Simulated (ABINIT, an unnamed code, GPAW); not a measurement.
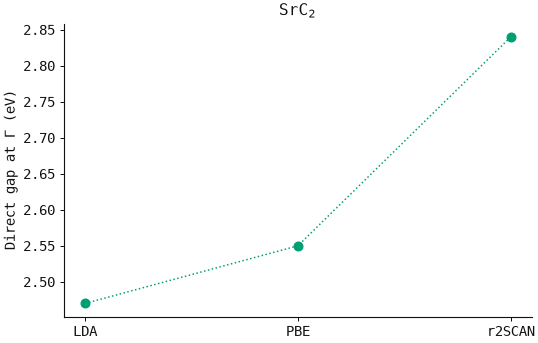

Direct gap at Γ, by several methods on one cell of SrC2, space group R-3m (No. 166), 3 atoms in the primitive cell; a = 5.035 Å, c = 6.920 Å (hexagonal axes). All runs are without spin-orbit coupling and carry no moments. The smallest gap is indirect or lies off these points.

How do the methods rank at Γ?

Answer. From low to high: LDA 2.47, PBE 2.55, r2SCAN 2.84 eV. Too close to rank are LDA against PBE (different programs, potentials and cutoffs).

| method | program | Γ (eV) |
| --- | --- | --- |
| LDA | GPAW | 2.47 |
| PBE | unnamed code | 2.55 |
| r2SCAN | ABINIT | 2.84 |

Settings. LDA: the program's PAW data sets (release 1.2.1) made for this functional, 7×7×7 k mesh, 800 eV cutoff, Gaussian smearing of 0.05 eV (GPAW 26.7.0). PBE: unnamed-code PAW, 7×7×7 k mesh, 420 eV cutoff, Fermi-Dirac smearing of 0.05 eV (unnamed code). r2SCAN: SG15 NC PBE v1.2, 5×5×5 k mesh, 1306 eV cutoff, Fermi-Dirac smearing of 0.05 eV (ABINIT 10.8.3 (patched build)).

The runs come from different programs and meshes, which adds differences of its own. LDA, GGA and most meta-GGA functionals understate gaps. The cell comes from a database of computed structures, and whether it is the stable form of this composition wasn't checked. r2SCAN: the potentials were made for another functional. Over all k points computed the smallest gap is 1.69 eV in LDA, 1.83 eV in PBE and 2.29 eV in r2SCAN, and a mesh with an odd division can miss a smaller one.

Wall-clock times with 3 atoms in the input: PBE single point in the unnamed code, 1.6 s on 2 threads of Arm Neoverse V1. The hosts were shared, and the unnamed code was a development build.
